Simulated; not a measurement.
# BHLYP-D4/cc-pCVDZ run of SiS (SMILES [Si-]#[S+])

Aim: the vertical ionisation energy of SiS at BHLYP-D4/cc-pCVDZ, from 2 runs. 

Program for the calculation: unnamed code.

10 further runs of the same task are left out: 4 for a known fault of the program, 1 that didn't finish, 5 set aside as unsound or not needed.

**Experimental background.**

NIST CCCBDB quotes, for the gas: dipole moment 1.73 D.

The results are compared with them further down.

## 1. Starting point

SiS: 2 atoms, total charge 0, spin state singlet. SMILES: `[Si-]#[S+]`. Geometry: the measured bond length.

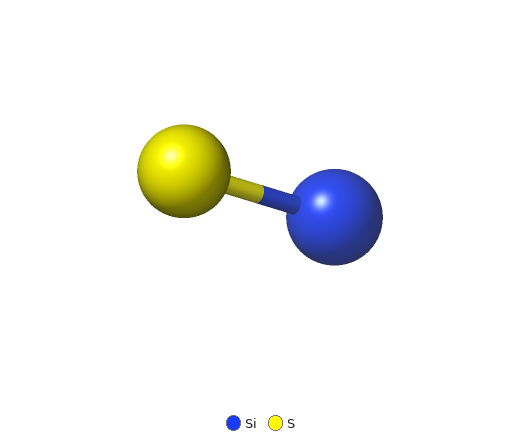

Viewed from a chosen angle; silicon blue, sulfur yellow.

## 2. Energy and forces at BHLYP-D4/cc-pCVDZ

File input.yaml:

```yaml
crystal:
  periodic: [false, false, false]
  atoms:
    - symbol: Si
      position_ang: [0.000000, 0.000000, 0.000000]
    - symbol: S
      position_ang: [0.000000, 0.000000, 1.929321]
basis:
  gaussian:
    orbitals: cc-pCVDZ.json
hamiltonian:
  xc: {name: BHLYP}
  dispersion: d4
accuracy: high
output: {forces: true}
```

The basis set cc-pCVDZ is read from a file made from the Basis Set Exchange's data (not shown).

Started as:

```
$ dft run input.yaml --threads 1 --pin off --max-ram 2610MiB --events-out events.jsonl --progress --plain --runs-dir runs
```

Output:

```text
Warning: RAYON_NUM_THREADS=1 ignored (pool sized by the plan → 1); use --threads N
Functional definition: BHLYP
  name "BHLYP"
  parameter a = 0.5
  exchange = (1 - a)*b88_x + a*exact_x
  correlation = lyp_c
908 factors; integrals over basis functions are off by at most 3.9e-9 eV
mean field evaluation 1: about -18711.8463 eV, gradient 2.0e1 eV
mean field evaluation 2: about -18709.6050 eV, gradient 3.4e1 eV
mean field evaluation 4: about -18713.1964 eV, gradient 6.6e-1 eV
mean field evaluation 8: about -18713.2025 eV, gradient 2.9e-2 eV
mean field evaluation 16: about -18713.2025 eV, gradient 9.6e-7 eV
mean field -18713.20245693 eV, -687.6975060281 hartree, gradient 5.5e-8 eV, S^2 0.000000; 0 other end points of the search recorded, 0 dependent functions left out
the calculation of the forces begins
reference -18713.20247486 eV, -687.6975066867 hartree; 15, 15 occupied and 39, 39 virtual orbitals, 908 factors
Total energy: -18713.27563053 eV, -687.7001951082 hartree
Atom 0 at     0.000000     0.000000     0.000000 Å, force     0.000000    -0.000000    -0.227271 eV/Å
Atom 1 at     0.000000     0.000000     1.929321 Å, force    -0.000000    -0.000000     0.227271 eV/Å
Dipole moment:     0.000000     0.000000    -0.394408 e Å
```

It took 2.5 s on 1 thread of Arm Neoverse V1, shared host; peak memory 0.12 GiB.

## 3. The doublet cation at the same level

input.yaml: that of step 2 with these lines changed.

```diff
@@ -1 +1,4 @@
+basis:
+  gaussian:
+    orbitals: cc-pCVDZ.json
 crystal:
@@ -7,5 +10,6 @@
       position_ang: [0.000000, 0.000000, 1.929321]
-basis:
-  gaussian:
-    orbitals: cc-pCVDZ.json
+total_charge: 1
+magnetization:
+  spin_polarized: true
+  initial_magnetization: 1
 hamiltonian:
```

The basis set cc-pCVDZ is read from a file made from the Basis Set Exchange's data (not shown).

Started as:

```
$ dft run input.yaml --threads 1 --pin off --max-ram 2610MiB --events-out events.jsonl --progress --plain --runs-dir runs
```

Output (excerpt; [...] marks lines left out):

```text
Warning: RAYON_NUM_THREADS=1 ignored (pool sized by the plan → 1); use --threads N
Functional definition: BHLYP
  name "BHLYP"
[...]
907 factors; integrals over basis functions are off by at most 3.9e-9 eV
[...]
mean field -18702.85495918 eV, -687.3172424994 hartree, gradient 5.4e-8 eV, S^2 0.775838; 5 other end points of the search recorded, 0 dependent functions left out
[...]
reference -18702.85497722 eV, -687.3172431625 hartree; 15, 14 occupied and 39, 40 virtual orbitals, 907 factors
Total energy: -18702.91875292 eV, -687.3195868761 hartree
Atom 0 at     0.000000     0.000000     0.000000 Å, force    -0.000000     0.000000    -3.756835 eV/Å
Atom 1 at     0.000000     0.000000     1.929321 Å, force     0.000000    -0.000000     3.756835 eV/Å
Dipole moment:     0.017765     0.090807    -0.452477 e Å
```

Run time: 12 s. Hardware: 1 thread of Arm Neoverse V1, shared host; peak memory 0.16 GiB.

## 4. What came out

At BHLYP-D4/cc-pCVDZ:

| quantity | value |
| --- | --- |
| singlet SiS: total energy | -687.70020 Eh |
| singlet SiS: dipole moment | 1.89 D |
| singlet SiS: dispersion energy | -7.06 kJ/mol |
| singlet SiS: largest force on an atom | 0.227 eV/Å |
| doublet cation: total energy | -687.31959 Eh |
| doublet cation: dispersion energy | -6.15 kJ/mol |
| doublet cation: ⟨S²⟩ | 0.776 |
| doublet cation: largest force on an atom | 3.757 eV/Å |
| vertical ionisation energy (to the doublet cation) | 10.357 eV |

**Reading.** The vertical ionisation energy comes to 10.36 eV (999 kJ/mol). At BHLYP-D4/cc-pCVDZ: The measured dipole moment is 1.73 D (NIST CCCBDB); the computed value is 0.16 D (10 %) too high.
